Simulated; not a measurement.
**TaSe2 (P6_3/mmc): cost and accuracy of phonon frequencies**

Wanted: the same phonon run on TaSe2 (P6_3/mmc) at several levels of theory.

Method: DFT PBEsol, scalar-relativistic, plane waves, PAW; PAW set soft_1, in the first sound run; inputs show where later runs differ.

**What experiment says.**

For TaSe2, 2H hexagonal (single crystal grown by chemical vapour transport, cleaved, 300 K), “Doping effects on charge density instability in non-centrosymmetric PbxTaSe2” (2015, arxiv:1505.00748) gives, by micro-Raman, 532 nm: Raman mode (E2g(1), in-plane Ta-Se stretching) 209 cm⁻¹; Raman mode (A1g, out-of-plane Se vibration) 236 cm⁻¹.

## (1) The starting structure

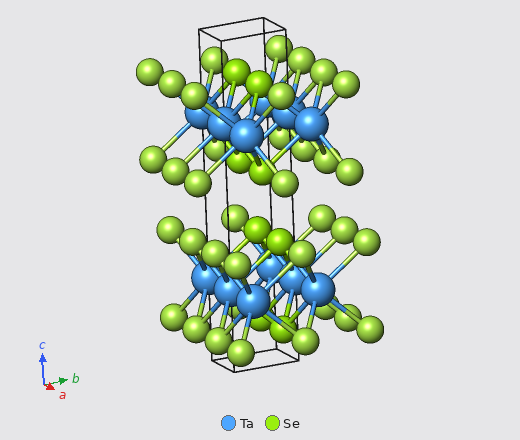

The cell as given, slightly off an axis (tantalum blue, selenium green). 2×1×1 cells are drawn. Some periodic images of atoms are drawn too.

Coordinates:

```cif
data_structure
_symmetry_space_group_name_H-M 'P6_3/mmc'
_symmetry_Int_Tables_number 194
_cell_length_a 3.4300
_cell_length_b 3.4300
_cell_length_c 12.7100
_cell_angle_alpha 90.000
_cell_angle_beta 90.000
_cell_angle_gamma 120.000
_cell_volume 129.50
loop_
_atom_site_label
_atom_site_type_symbol
_atom_site_symmetry_multiplicity
_atom_site_Wyckoff_symbol
_atom_site_fract_x
_atom_site_fract_y
_atom_site_fract_z
_atom_site_occupancy
Ta1 Ta 2 b 0.00000 0.00000 0.25000 1
Se1 Se 4 f 0.33333 0.66667 0.11800 1
```

## (2) Relaxation

Harmonic phonons are second derivatives at a point where the forces vanish, and they are wanted at zero stress, so atoms and cell are relaxed first.

Input file input.yaml:

```yaml
crystal:
  lattice:
    - [3.43, 0.0, 0.0]
    - [-1.715, 2.970467135, 0.0]
    - [0.0, 0.0, 12.71]
  atoms:
    - { symbol: Ta, position: [0.0, 0.0, 0.25] }
    - { symbol: Ta, position: [0.0, 0.0, 0.75] }
    - { symbol: Se, position: [0.3333333333, 0.6666666667, 0.118] }
    - { symbol: Se, position: [0.6666666667, 0.3333333333, 0.618] }
    - { symbol: Se, position: [0.3333333333, 0.6666666667, 0.382] }
    - { symbol: Se, position: [0.6666666667, 0.3333333333, 0.882] }
kpoints:
  mp_grid: { grid: [12, 12, 4] }
hamiltonian:
  xc: pbesol
  pseudopotentials: { kind: paw, paw: { folder: soft_1 }, xc_functional: pbe }
scf:
  occupations: { method: gaussian, width: 0.1 }
output:
  forces: true
  stress: true
  eigenvalues: true
relax:
  adjacent_minimum: "off"
  f_tol: 0.005
  max_steps: 80
  cell: { stress_tol: 0.05 }
```

The run is started by

```console
$ dft run input.yaml --threads 16 --pin off --max-ram 61440MiB --backend cuda --events-out ev --progress --plain --runs-dir out --max-vram 78GiB
```

Numbers of over 12 decimals in the logs are rounded to 6 here.

What it wrote:

```text
Engine: dft, aarch64-unknown-linux-gnu
Pseudopotentials: kind: paw
Pseudopotential: Ta, paw, valence charge 13, recommended cutoff 420 eV (normal), soft_1/Ta.paw
Pseudopotential: Se, paw, valence charge 16, recommended cutoff 420 eV (normal), soft_1/Se.paw
Functional definition: PBEsol
  exchange = pbesol_x
  correlation = pbesol_c
[...]
Crystal: 6 atoms, lattice volume = 129.498 Å³
Basis set: ecut = 420 eV, 2515 PW (Γ), exchange–correlation on 48×48×180 points (8 copies of the dense FFT grid, shifted against one another)
Bands: 54, of which v1, the nominal top of the filled ones, is band 45 counted from 1 (44 counted from 0)
Symmetry: 24 space group operations
Space group: P63/mmc (ITA 194), of the structure as read, at distance tolerance 5.1e-5 Å
k-points: 57 of 576
Non-local potential: Ta, projectors of the file, l = 0: 3, l = 1: 2, l = 2: 2, l = 3: 1
Non-local potential: Se, projectors of the file, l = 0: 2, l = 1: 2, l = 2: 3, l = 3: 1
PAW form: soft (Blöchl's): semilocal exchange-correlation on the pseudo side does not see the compensation charge
PAW frozen core: Ta, regenerated for the run's functional, and the local potential with it (the file was generated under x = pbe(κ = 0.804, μ = 0.219515), c = pbe(β = 0.066725))
PAW frozen core: Se, regenerated for the run's functional, and the local potential with it (the file was generated under x = pbe(κ = 0.804, μ = 0.219515), c = pbe(β = 0.066725))
PAW one-centre angular grid: Ta, 590 points (default); XC on 64 Gauss nodes
PAW one-centre angular grid: Se, 590 points (default); XC on 64 Gauss nodes
Initial density: superposition of atomic densities (chi_scale 0.1, normalization cell, long waves kept (reshape's long-wave potential 0.12 eV rms))
Initial wavefunctions: pseudopotential atomic-orbital guess
[...]
Functional: x = pbesol(κ = 0.804, μ = 0.123457), c = pbesol(β = 0.046)
SCF iter   1: F=—  HF=-41325.825572 eV  |F-HF|=—  |Δ(HF+E_count)|=         —  Δρ=1.08e-1  dr2=6.99e1  ethr=3.10e-3  ⟨swp⟩=6.1  Hψ=10803  notcnv=0
preconditioner: auto → LDOS  [metal: Δε(μ)=0.037 eV  Ē_g=7.737 eV  σ=0.100 eV  W_gap=0.20  n_scr=40 (ndim 8)  ℏωp=19.0 eV  f_vac=0.013  D(μ)=4.59/eV (n_scr^D=40)  β→1.0]
SCF iter   2: F=—  HF=-41317.371932 eV  |F-HF|=—  |Δ(HF+E_count)|=    8.45e0  Δρ=3.74e-2  dr2=3.77e0  ethr=3.10e-3  ⟨swp⟩=4.1  Hψ=7329  notcnv=0  defer=56
[...]
SCF iter   9: F=-41316.718212 eV  HF=-41316.718212 eV  |F-HF|=2.87e-9  |Δ(HF+E_count)|=   2.27e-8  Δρ=3.10e-6  dr2=1.17e-8  ethr=1.11e-10  ⟨swp⟩=7.8  Hψ=12953  notcnv=0
SCF 1 converged in 9 iterations: F = -41316.718212 eV  dr2 = 1.17e-8
  greatest PAW one-centre occupation: 1.000 electrons in one spin orbital (limit 2), on the Se atom at site 3 (counted from 0), in its partial waves of l = 2
relax step   1: F+E_penalty+E_count = -41316.71821150 eV  Δ(F+E_penalty+E_count) = +0.000e0 eV  max|allowed force component| = 1.835e-1 eV/Å  Δτ_max = 0.0000 Å  P = -1.413 GPa  Ω = 129.498 Å³  (9 SCF iters, dr2 threshold 1.00e-7 eV, accepted)
[...]
Crystal: 6 atoms, lattice volume = 126.869 Å³
Basis set: ecut = 420 eV, 2467 PW (Γ), exchange–correlation on 48×48×180 points (8 copies of the dense FFT grid, shifted against one another)
[...]
iter 1 solved again at ethr=7.46e-5 eV; its pass at ethr=3.10e-3 eV (dr2=6.71e-2 eV) is discarded
SCF iter   1: F=—  HF=-41316.723046 eV  |F-HF|=—  |Δ(HF+E_count)|=         —  Δρ=3.62e-3  dr2=6.74e-2  ethr=7.46e-5  ⟨swp⟩=1.0  Hψ=12986  notcnv=0
preconditioner: auto → LDOS  [metal: Δε(μ)=0.016 eV  Ē_g=8.489 eV  σ=0.100 eV  W_gap=0.09  n_scr=40 (ndim 8)  ℏωp=19.2 eV  f_vac=0.026  D(μ)=5.07/eV (n_scr^D=52)  β→1.0]
SCF iter   2: F=—  HF=-41316.713415 eV  |F-HF|=—  |Δ(HF+E_count)|=   9.63e-3  Δρ=1.70e-3  dr2=4.26e-3  ethr=7.46e-5  ⟨swp⟩=2.0  Hψ=3867  notcnv=0
[...]
SCF iter   6: F=-41316.712861 eV  HF=-41316.712862 eV  |F-HF|=4.97e-7  |Δ(HF+E_count)|=   2.02e-7  Δρ=1.85e-5  dr2=4.99e-7  ethr=6.67e-10  ⟨swp⟩=6.2  Hψ=16250  notcnv=0
SCF 2 converged in 6 iterations: F = -41316.712861 eV  dr2 = 4.99e-7
  greatest PAW one-centre occupation: 1.000 electrons in one spin orbital (limit 2), on the Se atom at site 4 (counted from 0), in its partial waves of l = 2
relax step   2: F+E_penalty+E_count = -41316.71286118 eV  Δ(F+E_penalty+E_count) = +5.350e-3 eV  max|allowed force component| = 2.528e-1 eV/Å  Δτ_max = 0.0135 Å  P = +1.937 GPa  Ω = 126.869 Å³  energy of the carried Pulay correction = +3.732e-4 eV  (6 SCF iters, dr2 threshold 6.00e-7 eV, rejected (line search))
[...]
relax step   3: F+E_penalty+E_count = -41316.72545986 eV  Δ(F+E_penalty+E_count) = -7.248e-3 eV  max|allowed force component| = 8.741e-4 eV/Å  Δτ_max = 0.0027 Å  P = -0.044 GPa  Ω = 128.174 Å³  energy of the carried Pulay correction = +1.870e-4 eV  (9 SCF iters, accepted)
[...]
relax step   4: F+E_penalty+E_count = -41316.72540215 eV  Δ(F+E_penalty+E_count) = +5.771e-5 eV  max|allowed force component| = 1.791e-2 eV/Å  Δτ_max = 0.0034 Å  P = +0.023 GPa  Ω = 127.834 Å³  energy of the carried Pulay correction = +2.353e-4 eV  (7 SCF iters, dr2 threshold 8.10e-9 eV, rejected (line search))
[...]
relax step   5: F+E_penalty+E_count = -41316.72549685 eV  Δ(F+E_penalty+E_count) = -3.698e-5 eV  max|allowed force component| = 2.962e-4 eV/Å  Δτ_max = 0.0011 Å  P = -0.003 GPa  Ω = 128.048 Å³  energy of the carried Pulay correction = +2.049e-4 eV  (8 SCF iters, accepted)
[...]
relax step   6: F+E_penalty+E_count = -41316.72529109 eV  Δ(F+E_penalty+E_count) = +2.058e-4 eV  max|allowed force component| = 3.431e-4 eV/Å  Δτ_max = 0.0000 Å  P = -0.002 GPa  Ω = 128.048 Å³  stress off target by 5.50e-3 GPa  SCF on the basis re-selected at this cell (its energy is not comparable with the rows above)  (4 SCF iters)
[...]
SCF converged after 4 iterations
Free energy (F): -41316.725291 eV
Harris-Foulkes:  -41316.725291 eV  (|F-HF|=5.82e-11)
Internal energy: -41316.699744 eV  (E = F + TS)
E sigma→0 (E₀):  -41316.712518 eV
Entropy (-TS):   -0.025547 eV (-4.258 meV/atom)
Fermi energy:    11.131546 eV
--- Per-component energies (eV) ---
  E_band       = -1748.207847
  E_kinetic    = 1231.394669
  E_local      = -11850.415108  (includes V_loc(G=0)·N_el)
  E_nonlocal   = -1428.263453
  E_hartree    = 6048.304038
  E_xc         = -977.248543
  E_vxc        = -830.118492  (∫ρ·V_xc dr)
  E_paw        = -24708.067463  (= ΣΔE_a)
  E_vpaw       = -967.412162  (= ΣTr[D̂ρ^β])
  E_aug_tail   = -0.001299  (compensation charges beyond the density's cutoff)
  E_ewald      = -9636.863819
  E_core_change = 4.461233  (= ΣΔE_core)
  E_smearing   = -0.025547  (= −TS)
  E_closure    = 0.000000  (closes the sum)
  Σ components = -41316.725291   (vs F -41316.725291, Δ=0.00e0)
--- Forces (eV/Å), atoms counted from 1 ---
  atom   1  Ta    -0.00000000     0.00000000     0.00000000
  atom   2  Ta     0.00000000     0.00000000    -0.00000000
  atom   3  Se     0.00000000     0.00000000    -0.00034306
  atom   4  Se    -0.00000000    -0.00000000    -0.00034306
  atom   5  Se     0.00000000     0.00000000     0.00034306
  atom   6  Se    -0.00000000    -0.00000000     0.00034306
  max |Σ_I F_I| component: 3.47e-18 eV/Å
--- Stress (GPa, compression-positive) ---
       -0.000456      -0.000000       0.000000
       -0.000000      -0.000456      -0.000000
        0.000000      -0.000000      -0.005495
  P = ⅓ Tr σ = -0.0021 GPa (-0.021 kbar)
--- Band table (eV; the first three rows and the last of 57) ---
  k-point 0: bands = [... 41 lower, 10.3056, 10.3056, 11.0689, 11.3378, 12.4545, 14.2687, 14.2687, 14.4205, ... 5 higher]
  k-point 1: bands = [... 41 lower, 10.2989, 10.2989, 10.3699, 11.8360, 12.3992, 14.2815, 14.2815, 14.3805, ... 5 higher]
  k-point 2: bands = [... 41 lower, 10.2823, 10.2823, 10.2823, 12.2115, 12.2115, 14.3209, 14.3209, 14.3209, ... 5 higher]
  k-point 56: bands = [... 41 lower, 8.2818, 9.2814, 9.2814, 11.8453, 11.8453, 13.3651, 13.3651, 14.4969, ... 5 higher]
--- Relaxed structure (5 steps of the walk, 3 accepted, 1 SCFs on fresh bases) ---
  F+E_penalty+E_count = -41316.72529109 eV   max|allowed force component| = 3.431e-4 eV/Å   (the final SCF, on the basis selected at the relaxed cell)
  cell:  # Å, volume = 128.0478 Å³
    - [3.417140, 0.0, 4.756898619346763e-19]
    - [-1.708570, 2.959330, -2.3784493096733785e-19]
    - [1.7626875058804714e-18, 0, 12.662391]
  atoms:
    - { symbol: Ta, position: [0, 0, 0.25] }
    - { symbol: Ta, position: [0, 0, 0.75] }
    - { symbol: Se, position: [0.333333, 0.666667, 0.118131] }
    - { symbol: Se, position: [0.666667, 0.333333, 0.618131] }
    - { symbol: Se, position: [0.333333, 0.666667, 0.381869] }
    - { symbol: Se, position: [0.666667, 0.333333, 0.881869] }
```

The job ended after 5.8 s (1 × NVIDIA GB200 with 16 threads of Arm Neoverse V2, shared host; peak memory 1 GiB).

Relaxation path:

```tsv
step	energy less that of the first step (eV)	largest force component (eV/Å)	pressure (GPa)	volume (Å³)
1	0.0000	0.1835	-1.41	129.50
2	0.0054	0.2528	1.94	126.87
3	-0.0072	0.0009	-0.04	128.17
4	-0.0072	0.0179	0.02	127.83
5	-0.0073	0.0003	0.00	128.05
6	-0.0071	0.0003	0.00	128.05
```

The log counts 1 steps on a newly chosen plane-wave basis, not all of them marked here; energy and pressure can jump at such steps. Relaxation steps 2, 4 were tried and not accepted.

Forces are held to the 24 operations that the run works with; a distortion that breaks them can't arise in this run.

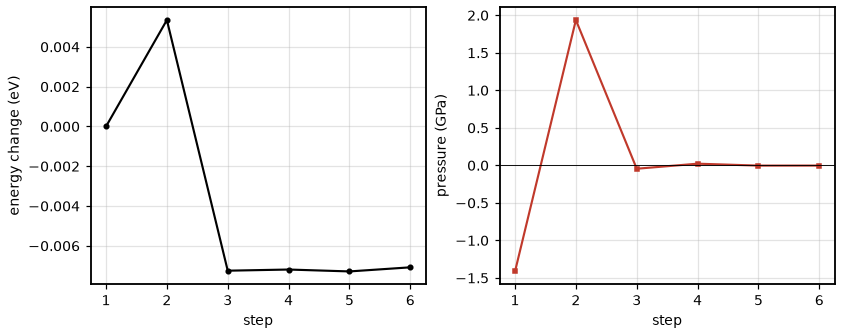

Energy and pressure along the relaxation.

```tsv
conventional cell, symmetrised	before	after	change
a (Å)	3.430	3.417	-0.4 %
b (Å)	3.430	3.417	-0.4 %
c (Å)	12.710	12.662	-0.4 %
volume (Å³/atom)	21.58	21.34	-1.1 %
```

The relaxed structure:

```xyz
6
Lattice="3.4171 0.0000 0.0000 -1.7086 2.9593 0.0000 0.0000 0.0000 12.6624" Properties=species:S:1:pos:R:3 pbc="T T T"
Ta    0.0000    0.0000    3.1656
Ta    0.0000    0.0000    9.4968
Se    0.0000    1.9729    1.4958
Se    1.7086    0.9864    7.8270
Se    0.0000    1.9729    4.8354
Se    1.7086    0.9864   11.1666
```

This step gave:

```
pressure          : -0.002136 GPa
volume per atom   : 21.34 Å³
gap on the k-mesh : 0 eV
```

In this step the volume went from 21.58 to 21.34 Å³/atom.

## (3) Relaxing to small forces for the phonons

Phonons need a cell at rest on their own settings, so the relaxation is repeated with tight tolerances on forces and stress on the k mesh and occupations of the first response run.

input.yaml, the sections that differ from step 2:

```yaml
crystal:
  lattice:
    - [3.4171403147, 0.0, 0.0]
    - [-1.7085701573, 2.9593303208, 0.0]
    - [0.0, 0.0, 12.6623908047]
  atoms:
    - { symbol: Ta, position: [0.0, 0.0, 0.25] }
    - { symbol: Ta, position: [0.0, 0.0, 0.75] }
    - { symbol: Se, position: [0.3333333333, 0.6666666667, 0.118130559] }
    - { symbol: Se, position: [0.6666666667, 0.3333333333, 0.618130559] }
    - { symbol: Se, position: [0.3333333333, 0.6666666667, 0.381869441] }
    - { symbol: Se, position: [0.6666666667, 0.3333333333, 0.881869441] }
scf:
  occupations: { method: methfessel_paxton, width: 0.2 }
relax:
  adjacent_minimum: "off"
  f_tol: 0.001
  max_steps: 60
  cell: { stress_tol: 0.01 }
# kpoints, hamiltonian, output: as in step 2
```

What it wrote:

```text
[...]
Crystal: 6 atoms, lattice volume = 128.048 Å³
Basis set: ecut = 420 eV, 2467 PW (Γ), exchange–correlation on 48×48×180 points (8 copies of the dense FFT grid, shifted against one another)
Bands: 54, of which v1, the nominal top of the filled ones, is band 45 counted from 1 (44 counted from 0)
Symmetry: 24 space group operations
[...]
cell:  # Å, volume = 127.9147 Å³
    - [3.416876, -2.8865295345475354e-11, 0.0]
    - [-1.708438, 2.959101, 0.0]
    - [0.0, 0.0, 12.651192]
  atoms:
    - { symbol: Ta, position: [0, 0, 0.250000] }
    - { symbol: Ta, position: [0, 0, 0.750000] }
    - { symbol: Se, position: [0.333333, 0.666667, 0.117999] }
    - { symbol: Se, position: [0.666667, 0.333333, 0.617999] }
    - { symbol: Se, position: [0.333333, 0.666667, 0.382001] }
    - { symbol: Se, position: [0.666667, 0.333333, 0.882001] }
[key lines of the parts left out:]
SCF converged after 5 iterations
Free energy (F): -41316.714378 eV
Fermi energy:    11.149121 eV
P = ⅓ Tr σ = -0.0015 GPa (-0.015 kbar)
```

It took 4.3 s on 1 × NVIDIA GB200 with 16 threads; peak memory 1.1 GiB.

Little changed from the start: no atom moved by 0.005 Å and no cell edge by 0.1 %.

Numbers from this step:

```yaml
pressure: -0.001452 GPa
volume_per_atom: 21.32 Å³
```

The largest force component left is 0.68 meV/Å and the pressure is -0.001 GPa, within the tolerances set. The cell now holds 21.32 Å³/atom.

## (4) Phonons at this level, level PBEsol, PAW; PAW set soft 1

Phonons at the base level, against which the other rungs are read.

input.yaml, the sections that differ from step 3:

```yaml
crystal:
  lattice:
    - [3.4168759383, 0.0, 0.0]
    - [-1.7084379691, 2.9591013642, 0.0]
    - [0.0, 0.0, 12.6511924696]
  atoms:
    - { symbol: Ta, position: [0.0, 0.0, 0.25] }
    - { symbol: Ta, position: [0.0, 0.0, 0.75] }
    - { symbol: Se, position: [0.3333333333, 0.6666666667, 0.1179985061] }
    - { symbol: Se, position: [0.6666666667, 0.3333333333, 0.6179985061] }
    - { symbol: Se, position: [0.3333333333, 0.6666666667, 0.3820014939] }
    - { symbol: Se, position: [0.6666666667, 0.3333333333, 0.8820014939] }
output:
  eigenvalues: true
phonons:
  method: dfpt
# kpoints, hamiltonian, scf: as in step 3
# relax: removed
```

What it wrote:

```text
[...]
device memory: the entry about to start is reckoned to put 14.3 GiB on a device that reports 170.0 GiB free (of which the cap on the GPU budget leaves the run 78.0 GiB)
GPU FFT provider: cuFFT
GPU libraries: cuBLAS 13.8.1, cuFFT 12.4.0, cuSOLVER 12.3.2
GPU matrix products: emulated (plane waves: as basis.precision tells), large ones in fixed point in workspaces of 1.00 GiB
Crystal: 6 atoms, lattice volume = 127.915 Å³
Basis set: ecut = 420 eV, 2467 PW (Γ), exchange–correlation on 48×48×180 points (8 copies of the dense FFT grid, shifted against one another)
Bands: 54, of which v1, the nominal top of the filled ones, is band 45 counted from 1 (44 counted from 0)
Symmetry: 24 space group operations
k-points: 164 of 576 (irreducible under 2 space group operations, time reversal used)
[...]
GPU buffer pool allocated for 51840 grid points (all kernels)
GPU transforms: local potential and band sums: pruned to the plane-wave sphere, on 24×24×90
[...]
SCF iter   1: F=—  HF=-41325.908955 eV  |F-HF|=—  |Δ(HF+E_count)|=         —  Δρ=1.09e-1  dr2=6.97e1  ethr=3.10e-3  ⟨swp⟩=5.5  Hψ=30185  notcnv=0
[...]
SCF iter  12: F=-41316.714378 eV  HF=-41316.714378 eV  |F-HF|=0.00e0  |Δ(HF+E_count)|=  7.28e-12  S|Δr|=    0.00e0  Δρ=1.50e-8  dr2=3.05e-13  ethr=1.00e-12  ⟨swp⟩=10.8  Hψ=42799  notcnv=0
SCF 1 converged in 12 iterations: F = -41316.714378 eV  dr2 = 3.05e-13
[...]
NSCF: frozen V_eff on 57 k-points, pencils in batches of 32, up to order 216
[...]
NSCF: frozen V_eff on 57 k-points
[...]
DFPT response loops at q = (0, 0, 0) (fractional): preconditioner auto → Kerker (q_TF=auto, 2.573 Å⁻¹) (partly filled bands, converged f_vac=0.026); β = 1.00, the filter's whole step (`scf.mixing.beta` (0.50) is not read by the response loops under this deck's `scf.mixing.preconditioner`; to damp them name `kerker` or `kerker_dos`, under which they read `scf.mixing.beta`, and type it under 1.00, their step now; both keys bind the ground state too); Anderson in place of MSR1; while a model of the screening serves, it and β = 1 on shorter waves in the place of filter and β
SCF converged after 12 iterations
Stability not checked: this state was not tested for a lower state beside it, because cold or Methfessel-Paxton smearing, or corrected tetrahedra, fill the levels in a way that the test cannot read (fill_not_monotonic; see scf.lower_state_search)
Free energy (F): -41316.714378 eV
[...]
Internal energy: -41316.704685 eV  (E = F + TS)
E sigma→0 (E₀):  -41316.711955 eV
Entropy (-TS):   -0.009693 eV (-1.616 meV/atom)
Fermi energy:    11.149121 eV
[...]
--- Band table (eV; the first three rows and the last of 164) ---
  k-point 0: bands = [... 41 lower, 10.3237, 10.3237, 11.0943, 11.3539, 12.4741, 14.2845, 14.2845, 14.4360, ... 5 higher]
  k-point 1: bands = [... 41 lower, 10.3170, 10.3170, 10.3902, 11.8560, 12.4189, 14.2972, 14.2972, 14.3962, ... 5 higher]
  k-point 2: bands = [... 41 lower, 10.3001, 10.3001, 10.3001, 12.2316, 12.2316, 14.3366, 14.3366, 14.3366, ... 5 higher]
  k-point 163: bands = [... 41 lower, 8.3734, 9.6375, 9.6375, 11.3049, 11.3049, 13.8819, 13.8819, 14.6701, ... 5 higher]
--- Phonons (Γ-DFPT): 4 representative perturbations + reference (Σ response iterations 20) ---
  ASR residual: 5.358e-5 → 0.000e0 eV/Å²; symmetrization residual: 2.232e-9 eV/Å²
  ASR residual per site (eV/Å²): 2.35e-5 2.35e-5 5.36e-5 5.36e-5 5.36e-5 5.36e-5
  Γ frequencies (cm⁻¹): 0.00 0.00 0.00 20.90 20.90 31.63 134.89 134.89 136.63 136.63 204.87 204.87 207.32 207.32 228.33 233.26 243.33 266.62
  non-analytic LO–TO correction: not included (Born effective charges unavailable; polar crystals: no LO–TO splitting at Γ)
```

The job ended after 5.4 s (1 × NVIDIA GB200 with 16 threads; peak memory 3.3 GiB; 19 s of CPU time).

Reading the cycles: dr2 is the Hartree energy of the density residual (eV), the measure of convergence; HF is the Harris–Foulkes estimate of the energy, which meets the free energy F at convergence.

This step gave:

| Item | Value |
| --- | --- |
| sum-rule residual before enforcement | 5.36e-5 eV/Å² |
| point group | 6/mmm |
| highest optical mode at the zone centre (no LO-TO term) | 266.6 cm⁻¹ |
| lowest optical zone-centre mode | 20.9 cm⁻¹ |

Patterns of degenerate modes are one choice out of their space. Modes at Γ, with each element's share of the kinetic energy:

```tsv
mode	frequency (cm⁻¹)	symmetry	Ta %	Se %
1	0.0	acoustic	53	47
2	0.0	acoustic	53	47
3	0.0	acoustic	53	47
4	20.9	E2g	54	46
5	20.9	E2g	54	46
6	31.6	B1g	56	44
7	134.9	E1g	0	100
8	134.9	E1g	0	100
9	136.6	E2u	0	100
10	136.6	E2u	0	100
11	204.9	E2g	46	54
12	204.9	E2g	46	54
13	207.3	E1u	47	53
14	207.3	E1u	47	53
15	228.3	B2u	0	100
16	233.3	A1g	0	100
17	243.3	A2u	47	53
18	266.6	B1g	44	56
```

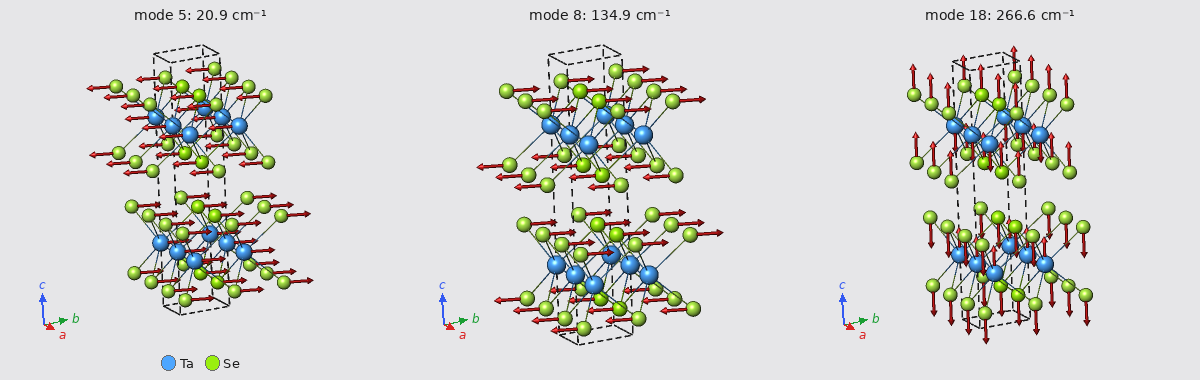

Displacement patterns of modes 5, 8 and 18 at Γ; arrows are exaggerated. 2×1×1 cells are drawn. Some periodic images of atoms are drawn too.

Acoustic zeros apart, the lowest mode solved is real, 20.9 cm⁻¹.

(Continued in part 2 of 2.)

[Logs are printed without paths, hosts, clocks, repeated set-up lines and the standing remarks that a program may print on its own settings, such as how far it seeks lower states.]

[Hosts, paths, dates, database ids (printed as entryN), source tags and the programs' standing remarks are cut or masked in the printed files.]
